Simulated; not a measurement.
**Single-point calculation, with input and output: MoTe2**

The run: single-point calculation of MoTe2 (P-6m2, 9 atoms in the cell). Method and program: DFT LDA, scalar-relativistic, plane waves, PAW, no spin polarisation.

The structure derives from a Materials Project entry. Figures and captions count atoms from 1; the log counts them from 0 in places.

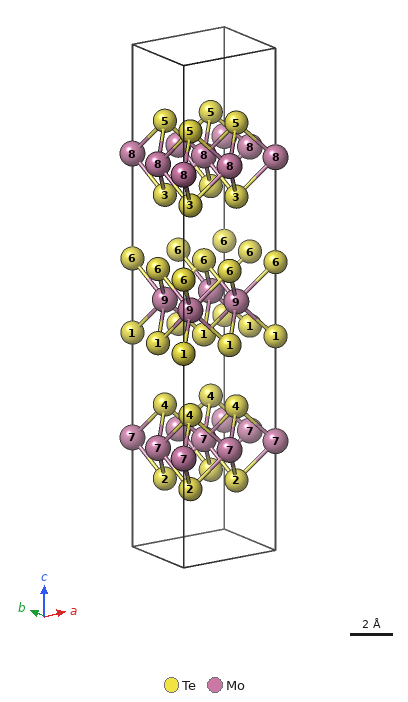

The structure (ball-and-stick view of the 2 × 2 repeat of the cell, with the vacuum cut short, seen slightly off an axis; atoms are numbered from 1 in the order of the input). An atom can appear more than once, as a periodic image. Near neighbours in the periodic cell (some may lie outside the picture): Te has 3 Mo at 2.69 Å; Mo has 6 Te at 2.69 Å.

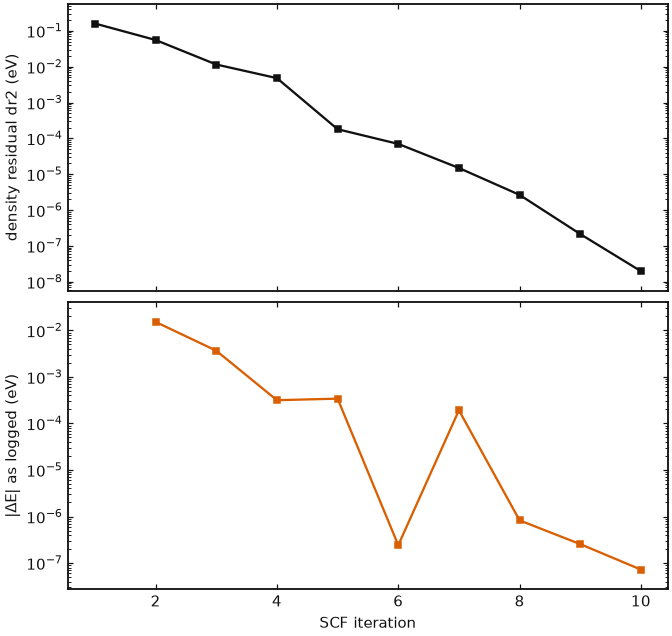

Convergence of the self-consistent field: density residual dr2 and size of the energy change against the SCF iteration. The residual falls at every step.

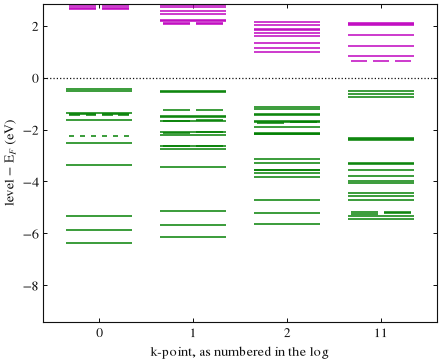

Kohn–Sham levels near the Fermi level (dotted) at the few k-points that the log prints; levels within 0.02 eV of each other stand side by side. Among these points the highest filled and lowest empty levels are 1.05 eV apart; the gap on the full mesh, 0.86 eV, has an edge at a point that isn't printed.

The input and output of the run follow.

## Input
```yaml
crystal:
  lattice:
    - [-3.4709964535, 0.0, 0.0]
    - [-1.7354982267, -3.0059711052, 0.0]
    - [0.0, 0.0, 30.2065229228]
  atoms:
    - { symbol: Te, position: [0.0, 0.0, 0.9405159387] }
    - { symbol: Te, position: [0.3333333333, 0.3333333333, 0.7128928623] }
    - { symbol: Te, position: [0.3333333333, 0.3333333333, 0.1682535127] }
    - { symbol: Te, position: [0.3333333333, 0.3333333333, 0.8317464873] }
    - { symbol: Te, position: [0.3333333333, 0.3333333333, 0.2871071377] }
    - { symbol: Te, position: [0.0, 0.0, 0.0594840613] }
    - { symbol: Mo, position: [0.0, 0.0, 0.7722228596] }
    - { symbol: Mo, position: [0.0, 0.0, 0.2277771404] }
    - { symbol: Mo, position: [0.3333333333, 0.3333333333, 0.0] }
basis:
  ecutwfc: 420
kpoints:
  mp_grid: { grid: [9, 9, 1] }
hamiltonian:
  xc: lda
scf:
  occupations: { method: gaussian, width: 0.05 }
output:
  forces: true
  stress: true
  eigenvalues: true
```

Command:
```bash
dft run input.yaml --threads 2 --pin off --max-ram 5120MiB --backend cpu --events-out ev --progress --plain --runs-dir out
```

## What the program printed
```
Engine: dft, aarch64-unknown-linux-gnu
Pseudopotentials: kind: paw
Pseudopotential: Te, paw, valence charge 16, recommended cutoff 420 eV (normal), Te.paw
Pseudopotential: Mo, paw, valence charge 14, recommended cutoff 420 eV (normal), Mo.paw
Functional definition: SPW92
  exchange = slater_x
  correlation = pw_c
Crystal: 9 atoms, lattice volume = 315.166 Å³
Basis set: ecut = 420 eV, 6143 PW (Γ)
Bands: 83, of which v1, the nominal top of the filled ones, is band 69 counted from 1 (68 counted from 0)
Symmetry: 12 space group operations
Space group: P-6m2 (ITA 187), of the structure as read, at distance tolerance 6.8e-5 Å
k-points: 12 of 81 (time reversal used)
Non-local potential: Te, projectors of the file, l = 0: 2, l = 1: 2, l = 2: 2, l = 3: 2
Non-local potential: Mo, projectors of the file, l = 0: 3, l = 1: 2, l = 2: 2, l = 3: 1
PAW form: soft (Blöchl's): semilocal exchange-correlation on the pseudo side does not see the compensation charge
PAW frozen core: Te, regenerated for the run's functional, and the local potential with it (the file was generated under x = pbe(κ = 0.804, μ = 0.2195149727645171), c = pbe(β = 0.06672455060314922))
PAW frozen core: Mo, regenerated for the run's functional, and the local potential with it (the file was generated under x = pbe(κ = 0.804, μ = 0.2195149727645171), c = pbe(β = 0.06672455060314922))
PAW one-centre angular grid: Te, 590 points (default); XC on 64 Gauss nodes
PAW one-centre angular grid: Mo, 590 points (default); XC on 64 Gauss nodes
Initial density: superposition of atomic densities (neutral atoms: chi_scale 0, normalization atom), corrected by the library's trained network
Initial wavefunctions: pseudopotential atomic-orbital guess
Functional: x = slater, c = lda
SCF iter   1: F=—  HF=-55494.247289 eV  |F-HF|=—  |Δ(HF+E_count)|=         —  Δρ=6.29e-3  dr2=1.60e-1  ethr=1.77e-3  ⟨swp⟩=8.9  Hψ=4116  notcnv=0  defer=6
preconditioner: auto → Resta (q_TF=auto, 2.377 Å⁻¹)  ε∞=5.4  [insulator: Δε(μ)=0.834 eV  Ē_g=7.363 eV  σ=0.050 eV  W_gap=1.00  n_scr=88 (ndim 8)  ℏωp=15.4 eV  f_vac=0.317  D(μ)=0.00/eV (n_scr^D=0)  ε∞_Penn≈5.4  vacuum switching on, ρ_ref=3.9e-3 e/Å³]
SCF iter   2: F=—  HF=-55494.232071 eV  |F-HF|=—  |Δ(HF+E_count)|=   1.52e-2  Δρ=3.39e-3  dr2=5.55e-2  ethr=1.16e-4  ⟨swp⟩=2.0  Hψ=1526  notcnv=0  defer=78
SCF iter   3: F=—  HF=-55494.228408 eV  |F-HF|=—  |Δ(HF+E_count)|=   3.66e-3  Δρ=2.03e-3  dr2=1.15e-2  ethr=4.02e-5  ⟨swp⟩=2.1  Hψ=1217  notcnv=0  defer=42
automatic band count: iteration 3 solves 80 bands in place of 83: the levels show a gap, and the empty bands left out lie too high to hold charge; the band table lists the bands solved (type scf.n_extra_bands for more)
SCF iter   4: F=—  HF=-55494.228091 eV  |F-HF|=—  |Δ(HF+E_count)|=   3.16e-4  Δρ=9.59e-4  dr2=4.79e-3  ethr=8.33e-6  ⟨swp⟩=2.0  Hψ=1177  notcnv=0  defer=42
SCF iter   5: F=—  HF=-55494.227750 eV  |F-HF|=—  |Δ(HF+E_count)|=   3.41e-4  Δρ=2.38e-4  dr2=1.80e-4  ethr=3.47e-6  ⟨swp⟩=2.0  Hψ=1117  notcnv=0  defer=42
SCF iter   6: F=—  HF=-55494.227750 eV  |F-HF|=—  |Δ(HF+E_count)|=   2.42e-7  Δρ=9.78e-5  dr2=7.00e-5  ethr=1.30e-7  ⟨swp⟩=2.8  Hψ=1240  notcnv=0  defer=42
SCF iter   7: F=—  HF=-55494.227942 eV  |F-HF|=—  |Δ(HF+E_count)|=   1.92e-4  Δρ=4.11e-5  dr2=1.49e-5  ethr=5.07e-8  ⟨swp⟩=2.0  Hψ=1155  notcnv=0  defer=42
SCF iter   8: F=—  HF=-55494.227943 eV  |F-HF|=—  |Δ(HF+E_count)|=   8.26e-7  Δρ=1.47e-5  dr2=2.65e-6  ethr=1.08e-8  ⟨swp⟩=2.0  Hψ=1160  notcnv=0  defer=42
SCF iter   9: F=—  HF=-55494.227943 eV  |F-HF|=—  |Δ(HF+E_count)|=   2.55e-7  Δρ=4.48e-6  dr2=2.14e-7  ethr=1.92e-9  ⟨swp⟩=2.0  Hψ=1176  notcnv=0  defer=42
SCF iter  10: F=-55494.227944 eV  HF=-55494.227944 eV  |F-HF|=6.95e-9  |Δ(HF+E_count)|=   7.23e-8  Δρ=1.56e-6  dr2=1.97e-8  ethr=7.25e-11  ⟨swp⟩=11.2  Hψ=3809  notcnv=0
SCF 1 converged in 10 iterations: F = -55494.227944 eV  dr2 = 1.97e-8
  greatest PAW one-centre occupation: 0.999 electrons in one spin orbital (limit 2), on the Te atom at site 1 (counted from 0), in its partial waves of l = 2
SCF converged after 10 iterations
Free energy (F): -55494.227944 eV
Harris-Foulkes:  -55494.227944 eV  (|F-HF|=6.95e-9)
Internal energy: -55494.227944 eV  (E = F + TS)
E sigma→0 (E₀):  -55494.227944 eV
Fermi energy:    7.668759 eV
--- Per-component energies (eV) ---
  E_band       = -2430.687505
  E_kinetic    = 2428.535415
  E_local      = -101985.723283  (includes V_loc(G=0)·N_el)
  E_nonlocal   = -1380.246834
  E_hartree    = 51285.897326
  E_xc         = -1295.933191
  E_vxc        = -1322.495073  (∫ρ·V_xc dr)
  E_paw        = -36332.142609  (= ΣΔE_a)
  E_vpaw       = -2742.520165  (= ΣTr[D̂ρ^β])
  E_aug_tail   = -0.001016  (compensation charges beyond the density's cutoff)
  E_ewald      = 31779.895832
  E_core_change = 5.490416  (= ΣΔE_core)
  E_smearing   = -0.000000  (= −TS)
  E_closure    = 0.000000  (closes the sum)
  Σ components = -55494.227944   (vs F -55494.227944, Δ=0.00e0)
--- Forces (eV/Å), atoms counted from 1 ---
  atom   1  Te    -0.00000000     0.00000000     0.00036524
  atom   2  Te     0.00000000    -0.00000000     0.00029341
  atom   3  Te    -0.00000000    -0.00000000     0.00148827
  atom   4  Te    -0.00000000    -0.00000000    -0.00148827
  atom   5  Te    -0.00000000    -0.00000000    -0.00029341
  atom   6  Te    -0.00000000     0.00000000    -0.00036524
  atom   7  Mo    -0.00000000     0.00000000     0.00042386
  atom   8  Mo    -0.00000000     0.00000000    -0.00042386
  atom   9  Mo     0.00000000    -0.00000000     0.00000000
  max |Σ_I F_I| component: 2.66e-17 eV/Å
--- Stress (GPa, compression-positive) ---
       -0.003887       0.000000       0.000000
        0.000000      -0.003887       0.000000
        0.000000       0.000000      -0.001582
  P = ⅓ Tr σ = -0.0031 GPa (-0.031 kbar)
--- Band table (eV; the first three rows and the last of 12) ---
  k-point 0: bands = ["-53.3828", "-53.3782", "-53.3782", "-29.3503", "-29.3503", "-29.3377", "-29.3377", "-29.3377", "-29.3377", "-29.3360", "-29.3360", "-29.3192", "-29.3192", "-29.3192", "-29.3192", "-29.2839", "-29.2839", "-29.2730", "-29.2730", "-29.2711", "-29.2711", "-29.2706", "-29.2706", "-29.2652", "-29.2557", "-29.2529", "-29.2527", "-29.2490", "-29.2490", "-29.2490", "-29.2490", "-29.2284", "-29.2284", "-27.6347", "-27.6323", "-27.6323", "-27.4405", "-27.4405", "-27.4346", "-27.4346", "-27.4346", "-27.4346", "-6.0174", "-5.8827", "-5.7375", "-5.0853", "-4.8535", "-4.6753", "1.3152", "1.7923", "2.3456", "4.3178", "5.1466", "5.4070", "5.4070", "5.4156", "5.4156", "5.4201", "5.4201", "6.0275", "6.2228", "6.2228", "6.2400", "6.2400", "6.2519", "6.2519", "6.2907", "7.1402", "7.2425", "10.2948", "10.2948", "10.3521", "10.3521", "10.4237", "10.4237", "10.5915", "10.5915", "10.7057", "10.7057", "10.7808"]
  k-point 1: bands = ["-53.3815", "-53.3769", "-53.3769", "-29.3488", "-29.3471", "-29.3387", "-29.3369", "-29.3369", "-29.3346", "-29.3345", "-29.3331", "-29.3212", "-29.3212", "-29.3163", "-29.3163", "-29.2850", "-29.2848", "-29.2766", "-29.2735", "-29.2729", "-29.2727", "-29.2720", "-29.2712", "-29.2637", "-29.2540", "-29.2529", "-29.2528", "-29.2508", "-29.2507", "-29.2495", "-29.2495", "-29.2269", "-29.2269", "-27.6246", "-27.6221", "-27.6221", "-27.4601", "-27.4542", "-27.4542", "-27.4441", "-27.4381", "-27.4381", "-5.8352", "-5.7021", "-5.5572", "-4.9516", "-4.7270", "-4.5560", "1.5123", "1.9802", "2.5339", "4.2074", "4.9047", "5.0225", "5.0307", "5.0525", "5.4672", "5.5538", "5.5672", "5.5761", "5.9869", "6.0099", "6.0265", "6.1478", "6.1776", "6.4076", "6.4152", "7.0988", "7.1719", "9.7212", "9.7274", "9.7725", "9.7791", "9.8438", "9.8770", "10.1289", "10.2318", "10.4053", "10.4668", "10.5717"]
  k-point 2: bands = ["-53.3781", "-53.3735", "-53.3735", "-29.3464", "-29.3451", "-29.3393", "-29.3371", "-29.3371", "-29.3267", "-29.3267", "-29.3257", "-29.3249", "-29.3249", "-29.3088", "-29.3088", "-29.2874", "-29.2868", "-29.2851", "-29.2774", "-29.2773", "-29.2750", "-29.2740", "-29.2725", "-29.2605", "-29.2590", "-29.2590", "-29.2507", "-29.2507", "-29.2497", "-29.2477", "-29.2475", "-29.2230", "-29.2230", "-27.5993", "-27.5966", "-27.5966", "-27.5094", "-27.5036", "-27.5036", "-27.4531", "-27.4472", "-27.4472", "-5.3167", "-5.1903", "-5.0485", "-4.5720", "-4.3704", "-4.2220", "2.0189", "2.4383", "2.9661", "3.8316", "3.9885", "4.0990", "4.1224", "4.3641", "4.5306", "5.4781", "5.5106", "5.5377", "5.7715", "5.9346", "5.9476", "5.9780", "5.9991", "6.2267", "6.2526", "6.4718", "6.5534", "8.6549", "8.8061", "9.0037", "9.2840", "9.4056", "9.5080", "9.5486", "9.6888", "9.8070", "10.5811", "10.7745"]
  k-point 11: bands = ["-53.3700", "-53.3653", "-53.3653", "-29.3599", "-29.3458", "-29.3458", "-29.3323", "-29.3220", "-29.3214", "-29.3194", "-29.3194", "-29.3066", "-29.3065", "-29.3050", "-29.3045", "-29.3043", "-29.2910", "-29.2901", "-29.2899", "-29.2792", "-29.2788", "-29.2780", "-29.2779", "-29.2586", "-29.2586", "-29.2572", "-29.2563", "-29.2559", "-29.2431", "-29.2431", "-29.2401", "-29.2150", "-29.2150", "-27.5761", "-27.5707", "-27.5707", "-27.5398", "-27.5365", "-27.5365", "-27.5255", "-27.5194", "-27.5194", "-3.3664", "-3.3455", "-3.3454", "-3.2000", "-3.1722", "-3.1721", "2.2211", "2.3228", "2.4282", "2.4404", "2.4810", "2.5002", "2.9612", "3.1146", "3.2293", "3.5940", "3.6818", "3.8794", "4.1294", "4.3551", "4.3930", "5.2547", "5.3077", "5.3608", "6.9305", "7.0351", "7.1438", "8.2947", "8.2952", "8.3000", "8.4933", "8.9015", "9.3025", "9.6836", "9.7197", "9.7728", "11.0925", "11.1859"]
```

## Key numbers

| quantity | value |
| --- | --- |
| outcome | converged |
| space group (tolerance 0.01 Å) | P-6m2 (187) |
| electrons treated | 138 |
| free energy | −55494.2279 eV |
| Fermi energy | 7.669 eV |
| gap on the k-point mesh | 0.86 eV |
| pressure | 0.00 GPa |
| largest force (length of the vector) | 0.001 eV/Å |
| hardware | 2 threads of Arm Neoverse V2, 24 GiB of memory available, shared host |
| wall time | 17 s (CPU time 33 s) |
| peak memory | 0.69 GiB |
